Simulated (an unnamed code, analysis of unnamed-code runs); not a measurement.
# SrClF(001): segregation of Pb_Sr, part 2 of 2

Question: does neutral Pb_Sr prefer the (001) surface of SrClF or the inside, and by how much? The same defect is put at one site in each of several layers from the top towards the middle of one slab. Model: a cell of 48 host atoms with 1 Sr taken out and 1 Pb put in.

unnamed code; plane-wave PAW DFT, PBEsol; a slab with vacuum, neutral defects.

So far. Step 2 (The clean slab): On a dense mesh the slab's energy differs by under 1 meV an atom, so the sampling is kept; the layers are compared at one sampling, where most of this error should cancel, which was not tested. Step 3 (Does the supercell reconstruct?): Atoms end at most 0.01 Å from the small cell's positions, so the small cell's structure is at least a local minimum.

### Step 4. The defect, layer by layer

Level of this step: plane-wave PAW DFT, PBEsol, periodic cell with vacuum; relaxation of a neutral defect in a slab (unnamed code).

Each layer's defect is relaxed from random displacements. Layer 1 is shown in full.

File layer1_M0.relax/input.yaml:

```yaml
crystal:
  lattice:
    - [8.259254, 0.0, 0.0]
    - [0.0, 8.259254, 0.0]
    - [0.0, 0.0, 25.0]
  atoms:
    - { symbol: Sr, position: [0.49975798, 0.24971657, 0.30906443] }
    - { symbol: Sr, position: [0.250332, 0.50006436, 0.41802424] }
    - { symbol: Sr, position: [0.50058711, 0.24995382, 0.58167174] }
    - { symbol: Sr, position: [0.25069006, 0.49994313, 0.69064543] }
    - { symbol: Cl, position: [0.25003365, 0.50033707, 0.26445854] }
    - { symbol: Cl, position: [0.500592, 0.24976447, 0.46034574] }
    - { symbol: Cl, position: [0.25068298, 0.49983348, 0.53934936] }
    - { symbol: Cl, position: [0.50066235, 0.25036179, 0.73535283] }
    - { symbol: F, position: [0.25023026, 0.25004175, 0.363596] }
    - { symbol: F, position: [0.50021776, 0.49994422, 0.36358167] }
    - { symbol: F, position: [0.25070157, 0.24998088, 0.63620217] }
    - { symbol: F, position: [0.50075141, 0.50005998, 0.6361775] }
    - { symbol: Sr, position: [0.50052391, 0.75010374, 0.30905825] }
    - { symbol: Sr, position: [0.25007787, 0.99997969, 0.41814105] }
    - { symbol: Sr, position: [0.50075201, 0.74975082, 0.58162772] }
    - { symbol: Sr, position: [0.2506052, 1.00007521, 0.69067077] }
    - { symbol: Cl, position: [0.25049247, 1.00057661, 0.26433572] }
    - { symbol: Cl, position: [0.50027985, 0.75018215, 0.46032248] }
    - { symbol: Cl, position: [0.25053532, 1.00010456, 0.53941516] }
    - { symbol: Cl, position: [0.50160723, 0.75057132, 0.73540727] }
    - { symbol: F, position: [0.25033304, 0.75019987, 0.36355608] }
    - { symbol: F, position: [0.50023498, 1.00006157, 0.3635567] }
    - { symbol: F, position: [0.25097379, 0.75002673, 0.63615046] }
    - { symbol: F, position: [0.50082289, 0.99994746, 0.6361819] }
    - { symbol: Sr, position: [0.99991263, 0.24993997, 0.30904386] }
    - { symbol: Sr, position: [0.75017057, 0.49993231, 0.41803312] }
    - { symbol: Sr, position: [1.00042353, 0.24994809, 0.58168151] }
    - { symbol: Pb, position: [0.75089122, 0.49980688, 0.69070286] }
    - { symbol: Cl, position: [0.75040089, 0.50018925, 0.26442466] }
    - { symbol: Cl, position: [1.00011798, 0.24987115, 0.46037668] }
    - { symbol: Cl, position: [0.75044343, 0.50013104, 0.53937193] }
    - { symbol: Cl, position: [1.00058027, 0.25021183, 0.73529824] }
    - { symbol: F, position: [0.75029947, 0.2499059, 0.36349879] }
    - { symbol: F, position: [1.0002155, 0.50008044, 0.36360648] }
    - { symbol: F, position: [0.75061801, 0.25003769, 0.63615675] }
    - { symbol: F, position: [1.00087812, 0.50003257, 0.63615661] }
    - { symbol: Sr, position: [1.00040181, 0.74998921, 0.30908321] }
    - { symbol: Sr, position: [0.75012057, 1.00001963, 0.41814496] }
    - { symbol: Sr, position: [1.0007852, 0.7500318, 0.58164568] }
    - { symbol: Sr, position: [0.75043204, 0.99955074, 0.69067452] }
    - { symbol: Cl, position: [0.75007906, 0.99988935, 0.26427667] }
    - { symbol: Cl, position: [1.00047177, 0.75010471, 0.46032419] }
    - { symbol: Cl, position: [0.75058066, 0.99970643, 0.53944737] }
    - { symbol: Cl, position: [1.00153256, 0.75017071, 0.73533509] }
    - { symbol: F, position: [0.750229, 0.75014612, 0.36360611] }
    - { symbol: F, position: [1.00029338, 1.00008904, 0.36350508] }
    - { symbol: F, position: [0.75092738, 0.74982968, 0.63620612] }
    - { symbol: F, position: [1.00069035, 0.99995332, 0.63618841] }
basis:
  ecutwfc: 420
  xc_grid: 2
hamiltonian:
  xc: pbesol
kpoints:
  mp_grid: { grid: [2, 2, 1] }
scf:
  occupations: { method: fermi_dirac, width: 0.01 }
  max_iter: 80
output:
  forces: true
relax:
  f_tol: 0.03
  max_steps: 90
  random_displacement: { amplitude: 0.05, seed: 630 }
```

Launch:

```sh
$ dft run input.yaml --threads 4 --pin off --max-ram 18841MiB --backend cpu --events-out ev --progress --plain --runs-dir out
```

Numbers of over 12 decimals in the logs are rounded to 6 here.

The log of the run:

```text
[...]
Crystal: 48 atoms, lattice volume = 1705.382 Å³
Basis set: ecut = 420 eV, 33323 PW (Γ), exchange–correlation on 120×120×360 points (8 copies of the dense FFT grid, shifted against one another)
Bands: 242, of which v1, the nominal top of the filled ones, is band 194 counted from 1 (193 counted from 0)
Symmetry: 1 space group operations
k-points: 4
[...]
SCF iter   1: F=—  HF=-94024.463868 eV  |F-HF|=—  |Δ(HF+E_count)|=         —  Δρ=7.13e-3  dr2=6.68e-1  ethr=1.77e-3  ⟨swp⟩=12.8  Hψ=6477  notcnv=0  defer=93
[...]
SCF iter   6: F=-94024.292099 eV  HF=-94024.292096 eV  |F-HF|=2.34e-6  |Δ(HF+E_count)|=   7.92e-6  Δρ=2.51e-5  dr2=6.51e-6  ethr=5.80e-9  ⟨swp⟩=5.0  Hψ=3636  notcnv=0
SCF 1 converged in 6 iterations: F = -94024.292099 eV  dr2 = 6.51e-6
[...]
relax step   1: F+E_penalty+E_count = -94024.29209852 eV  Δ(F+E_penalty+E_count) = +0.000e0 eV  max|allowed force component| = 5.819e-1 eV/Å  Δτ_max = 0.0000 Å  (6 SCF iters, dr2 threshold 2.25e-5 eV, accepted)
[...]
relax step   2: F+E_penalty+E_count = -94024.43672212 eV  Δ(F+E_penalty+E_count) = -1.446e-1 eV  max|allowed force component| = 3.474e-1 eV/Å  Δτ_max = 0.1584 Å  (6 SCF iters, dr2 threshold 2.12e-5 eV, accepted)
[...]
relax step   4: F+E_penalty+E_count = -94024.54528080 eV  Δ(F+E_penalty+E_count) = -2.228e-3 eV  max|allowed force component| = 1.028e-2 eV/Å  Δτ_max = 0.0163 Å  (6 SCF iters, accepted)
SCF converged after 6 iterations
Free energy (F): -94024.545281 eV
[...]
Internal energy: -94024.545281 eV  (E = F + TS)
E sigma→0 (E₀):  -94024.545281 eV
Fermi energy:    1.906508 eV
[...]
--- Forces (eV/Å), atoms counted from 1 ---
  atom   1  Sr    -0.00060608     0.00212456     0.00220158
  atom   2  Sr    -0.00087291     0.00165753     0.00847428
  [... 5 atoms left out ...]
  atom   8  Cl    -0.00151412    -0.00147787     0.00457005
  [... 3 atoms left out ...]
  atom  12  F     -0.00195433     0.00076098     0.00096751
  [... 7 atoms left out ...]
  atom  20  Cl    -0.00128581     0.00086245     0.00532796
  [... 7 atoms left out ...]
  atom  28  Pb    -0.00150343    -0.00115039     0.00188568
  [... 2 atoms left out ...]
  atom  31  Cl     0.00091477     0.00018478    -0.01027756
  atom  32  Cl     0.00151435    -0.00104414     0.00307803
  [... 2 atoms left out ...]
  atom  35  F     -0.00003270    -0.00107334     0.00170465
  atom  36  F      0.00154466     0.00026199     0.00158433
  [... 7 atoms left out ...]
  atom  44  Cl     0.00114154     0.00183211     0.00461517
  [... 2 atoms left out ...]
  atom  47  F     -0.00053371     0.00199304     0.00150651
  [... 1 atom left out ...]
  max |Σ_I F_I| component: 4.30e-5 eV/Å
--- Relaxed structure (4 steps of the walk, 4 accepted, 0 SCFs on fresh bases) ---
  F+E_penalty+E_count = -94024.54528080 eV   max|allowed force component| = 1.028e-2 eV/Å
  atoms:
    - { symbol: Sr, position: [0.500492, 0.250111, 0.308800] }
    - { symbol: Sr, position: [0.250520, 0.500147, 0.417890] }
    [... 5 atoms left out ...]
    - { symbol: Cl, position: [0.498068, 0.247261, 0.735607] }
    [... 3 atoms left out ...]
    - { symbol: F, position: [0.502295, 0.500315, 0.636418] }
    [... 7 atoms left out ...]
    - { symbol: Cl, position: [0.498092, 0.753380, 0.735599] }
    [... 7 atoms left out ...]
    - { symbol: Pb, position: [0.751262, 0.500431, 0.693662] }
    [... 2 atoms left out ...]
    - { symbol: Cl, position: [0.750838, 0.500270, 0.539163] }
    - { symbol: Cl, position: [1.004085, 0.247300, 0.735656] }
    [... 2 atoms left out ...]
    - { symbol: F, position: [0.751101, 0.251540, 0.636415] }
    - { symbol: F, position: [0.999857, 0.500300, 0.636420] }
    [... 7 atoms left out ...]
    - { symbol: Cl, position: [1.004073, 0.753232, 0.735620] }
    [... 2 atoms left out ...]
    - { symbol: F, position: [0.751108, 0.749090, 0.636412] }
    [... 1 atom left out ...]
```

The job ended after 91 s (4 threads of Arm Neoverse V2, shared host; peak memory 6.7 GiB; 5.8 min of CPU time).

Relaxation path:

```
step  energy less that of the first step (eV)  largest force component (eV/Å)
   1                                   0.0000                          0.5819
   2                                  -0.1446                          0.3474
   3                                  -0.2510                          0.0534
   4                                  -0.2532                          0.0103
```

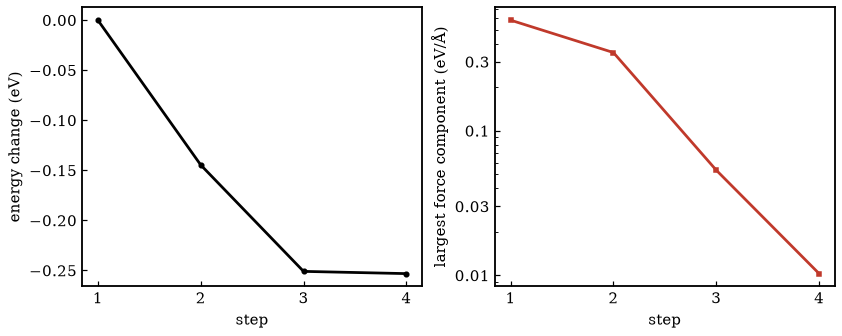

Energy and largest force along the relaxation.

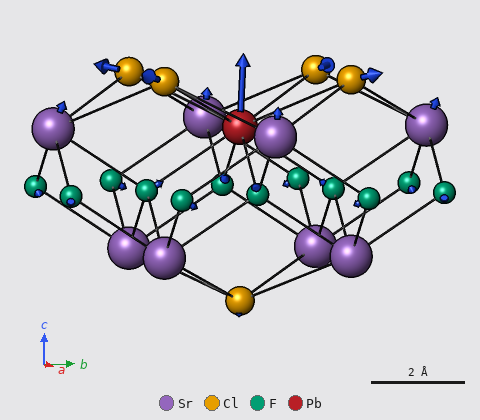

Displacements in the relaxation from the typed sites near the centre, exaggerated, the mean shift taken out; the longest in the cell stands for 0.07 Å.

The atoms that moved most (Å, from the sites as typed, ahead of the random displacement, the mean shift of all atoms taken out):

| atom | dx | dy | dz | length |
| --- | --- | --- | --- | --- |
| Pb28 | 0.001 | 0.003 | 0.073 | 0.074 |
| Cl32 | 0.027 | -0.026 | 0.008 | 0.038 |
| Cl20 | -0.031 | 0.021 | 0.004 | 0.038 |
| Cl8 | -0.024 | -0.027 | 0.006 | 0.037 |
| Cl44 | 0.019 | 0.024 | 0.007 | 0.031 |
| Sr40 | 0.003 | 0.005 | 0.015 | 0.016 |
| Sr4 | 0.002 | 0.001 | 0.016 | 0.016 |
| F35 | 0.002 | 0.011 | 0.006 | 0.012 |

Neighbours of Pb28 at the end:

| atom | distance (Å) |
| --- | --- |
| F36 | 2.503 |
| F47 | 2.503 |
| F35 | 2.505 |
| F12 | 2.505 |
| Cl44 | 3.134 |
| Cl32 | 3.136 |
| Cl20 | 3.136 |
| Cl8 | 3.138 |

All relaxations:

```
layer  depth (Å)  moment (μB)    outcome  structures computed  largest displacement from the input (Å)  time
    1       1.12            0  converged                    4                                     0.07  91 s
    2       3.84            0  converged                    4                                     0.05  91 s
```

The relaxation ends 5.3 meV an atom lower than the displaced start, with a largest force component of 0.010 eV/Å.

### Step 5. Energies and states

Single points on the relaxed structures give the energies, all at one sampling, and show where the defect's states lie.

File layer1_M0.point.pbesol/input.yaml:

```yaml
crystal:
  lattice:
    - [8.259254, 0.0, 0.0]
    - [0.0, 8.259254, 0.0]
    - [0.0, 0.0, 25.0]
  atoms:
    - { symbol: Sr, position: [0.50049172, 0.25011105, 0.30879966] }
    - { symbol: Sr, position: [0.25052006, 0.50014687, 0.41789014] }
[... 5 atom lines left out ...]
    - { symbol: Cl, position: [0.49806787, 0.24726088, 0.73560735] }
[... 3 atom lines left out ...]
    - { symbol: F, position: [0.5022951, 0.50031456, 0.63641825] }
[... 15 atom lines left out ...]
    - { symbol: Pb, position: [0.75126203, 0.50043121, 0.69366244] }
[... 6 atom lines left out ...]
    - { symbol: F, position: [0.75110072, 0.25153968, 0.63641462] }
    - { symbol: F, position: [0.99985699, 0.50030013, 0.63641959] }
[... 10 atom lines left out ...]
    - { symbol: F, position: [0.75110777, 0.74908977, 0.6364121] }
    - { symbol: F, position: [0.99996402, 1.00034021, 0.6360165] }
basis:
  ecutwfc: 420
  xc_grid: 2
hamiltonian:
  xc: pbesol
kpoints:
  mp_grid: { grid: [2, 2, 1] }
scf:
  occupations: { method: fermi_dirac, width: 0.01 }
  max_iter: 80
output:
  forces: true
  eigenvalues: true
  eigenstates: { localisation: true }
  populations: true
checkpoint:
  write: "../layer1_M0.point.pbesol.run"
  compress: false
  write_wavefunctions: false
  write_every: 100000
```

The log of the run:

```text
[...]
Crystal: 48 atoms, lattice volume = 1705.382 Å³
Basis set: ecut = 420 eV, 33323 PW (Γ), exchange–correlation on 120×120×360 points (8 copies of the dense FFT grid, shifted against one another)
Bands: 242, of which v1, the nominal top of the filled ones, is band 194 counted from 1 (193 counted from 0)
Symmetry: 1 space group operations
[...]
k-points: 4
[...]
SCF iter   1: F=—  HF=-94024.711670 eV  |F-HF|=—  |Δ(HF+E_count)|=         —  Δρ=7.09e-3  dr2=6.54e-1  ethr=1.77e-3  ⟨swp⟩=12.5  Hψ=6349  notcnv=0  defer=73
[...]
SCF iter   8: F=-94024.545281 eV  HF=-94024.545281 eV  |F-HF|=4.07e-8  |Δ(HF+E_count)|=   8.95e-7  Δρ=1.48e-6  dr2=2.66e-8  ethr=2.58e-11  ⟨swp⟩=22.5  Hψ=7766  notcnv=0
SCF 1 converged in 8 iterations: F = -94024.545281 eV  dr2 = 2.66e-8
[...]
SCF converged after 8 iterations
Free energy (F): -94024.545281 eV
[...]
Internal energy: -94024.545281 eV  (E = F + TS)
E sigma→0 (E₀):  -94024.545281 eV
Fermi energy:    1.906455 eV
[...]
--- Forces (eV/Å), atoms counted from 1 ---
  atom   1  Sr    -0.00060429     0.00211915     0.00220275
  atom   2  Sr    -0.00087305     0.00165411     0.00846709
  [... 5 atoms left out ...]
  atom   8  Cl    -0.00151935    -0.00147990     0.00458037
  [... 3 atoms left out ...]
  atom  12  F     -0.00196393     0.00075829     0.00097928
  [... 7 atoms left out ...]
  atom  20  Cl    -0.00129936     0.00085740     0.00533895
  [... 7 atoms left out ...]
  atom  28  Pb    -0.00152233    -0.00116673     0.00185137
  [... 2 atoms left out ...]
  atom  31  Cl     0.00091783     0.00018760    -0.01026025
  atom  32  Cl     0.00151145    -0.00104784     0.00308226
  [... 2 atoms left out ...]
  atom  35  F     -0.00003967    -0.00107862     0.00171884
  atom  36  F      0.00154838     0.00026382     0.00158009
  [... 7 atoms left out ...]
  atom  44  Cl     0.00112941     0.00183262     0.00461922
  [... 2 atoms left out ...]
  atom  47  F     -0.00054187     0.00200255     0.00150703
  [... 1 atom left out ...]
  max |Σ_I F_I| component: 7.16e-5 eV/Å
--- Band table (eV) ---
[...]
[... further k-points left out ...]
--- Löwdin populations: 48 sites ---
  site symbol       q [e]
     0     Sr      8.2923
     1     Sr      8.3238
[...]
7     Cl      7.6516
[...]
11      F      7.6997
[...]
19     Cl      7.6513
[...]
27     Pb     13.0323
  [... 2 atoms left out ...]
    30     Cl      7.6913
    31     Cl      7.6512
  [... 2 atoms left out ...]
    34      F      7.6996
    35      F      7.6993
  [... 7 atoms left out ...]
    43     Cl      7.6509
  [... 2 atoms left out ...]
    46      F      7.6994
  [... 1 atom left out ...]
  spilling = 0.008224 (of n_electrons = 388.000000)
```

Wall time 52 s (4 threads); peak memory 6.8 GiB; 3.3 min of CPU time.

Reading the cycles: dr2 is the Hartree energy of the density residual (eV), the measure of convergence; HF is the Harris–Foulkes estimate of the energy, which meets the free energy F at convergence.

From eigenstates.tsv, first k-point; energies on the run's zero. The participation number counts the atoms that a state is spread over, of 48; bands count from 0.

| spin | band | energy (eV) | occupation | participation | largest share on | share |
| --- | --- | --- | --- | --- | --- | --- |
| both | 188 | -0.867 | 2.00 | 6.9 | Cl17 | 0.25 |
| both | 189 | -0.867 | 2.00 | 4.2 | Cl8 | 0.36 |
| both | 190 | -0.867 | 2.00 | 2.6 | Cl32 | 0.44 |
| both | 191 | -0.863 | 2.00 | 2.5 | Cl41 | 0.47 |
| both | 192 | -0.862 | 2.00 | 2.6 | Cl29 | 0.52 |
| both | 193 | -0.839 | 2.00 | 4.9 | Cl8 | 0.24 |
| both | 194 | 4.375 | 0.00 | 3.4 | Pb28 | 0.52 |
| both | 195 | 4.864 | 0.00 | 4.4 | Pb28 | 0.44 |
| both | 196 | 4.864 | 0.00 | 4.4 | Pb28 | 0.44 |
| both | 197 | 4.985 | 0.00 | 14.9 | Cl17 | 0.11 |
| both | 198 | 5.075 | 0.00 | 30.5 | Sr14 | 0.05 |

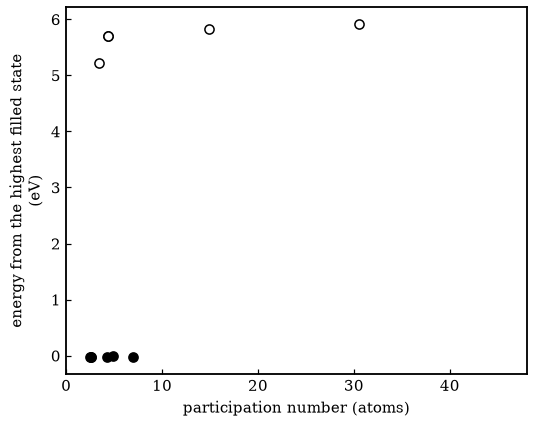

States next to the filling edge at the first k-point: energy against spread. Filled marks are occupied, open marks empty.

Under PBEsol, periodic cell with vacuum at the first k-point of a 2×2×1 Γ-centred mesh, the highest filled state is spread over 5 of 48 atoms, and the lowest empty one, 5.21 eV above it, is spread over 3 of 48 atoms.

Löwdin populations of the atoms near the centre, and their excess over far atoms of the same element, which can also hold differences between inequivalent host sites (the log counts sites from 0):

```
atom  distance from the centre (Å)  electrons  excess
Pb28                          0.07     13.032       -
 F35                          2.46      7.700  -0.073
 F12                          2.46      7.700  -0.073
 F36                          2.46      7.699  -0.074
 F47                          2.47      7.699  -0.074
 Cl8                          3.16      7.652  -0.060
Cl32                          3.16      7.651  -0.060
Cl20                          3.16      7.651  -0.060
```

Against the clean slab and Sr (fcc) and Pb (fcc):

| layer | depth (Å) | total moment (μB) | formation energy (eV) | against the deepest layer (eV) |
| --- | --- | --- | --- | --- |
| 1 | 1.12 | 0 | 4.43 | -0.08 |
| 2 | 3.84 | 0 | 4.51 | 0.00 |

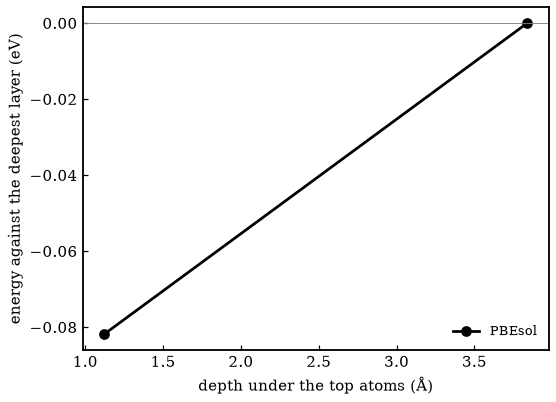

Lowest energy of the defect in each layer, against the deepest one.

### Step 6. Outcome

| Quantity | Value |
| --- | --- |
| highest less deepest of the layers obtained (PBEsol) | -0.08 eV |
| layer of the lowest energy (PBEsol) | 1 |

Under PBEsol Pb_Sr is 0.08 eV lower in layer 1 than in layer 2, 3.8 Å down, so it segregates to the surface. At 600 K the Boltzmann factor between the best layer and the deepest is about 5 a site, entropy of vibration left out. The clean slab's gap at this sampling is 5.76 eV. Limits: neutral states alone; one site a layer, which need not be the same crystallographic site in every layer, at most four layers; one defect on one side of the slab, 8.3 Å from its images and with no dipole correction; the deepest layer of so thin a slab is not yet bulk, and the thickness was not varied; the in-plane lattice is the database's, not relaxed here; no adsorbates, no temperature.

[Logs are printed without paths, hosts, clocks, repeated set-up lines and the standing remarks that a program may print on its own settings, such as how far it seeks lower states.]

[Hosts, paths, dates, database ids (printed as entryN), source tags and the programs' standing remarks are cut or masked in the printed files.]

[Maps of the electrostatic potential energy from the unnamed code leave out the sawtooth potential of an applied field or a dipole correction, so their vacuum need not be flat.]
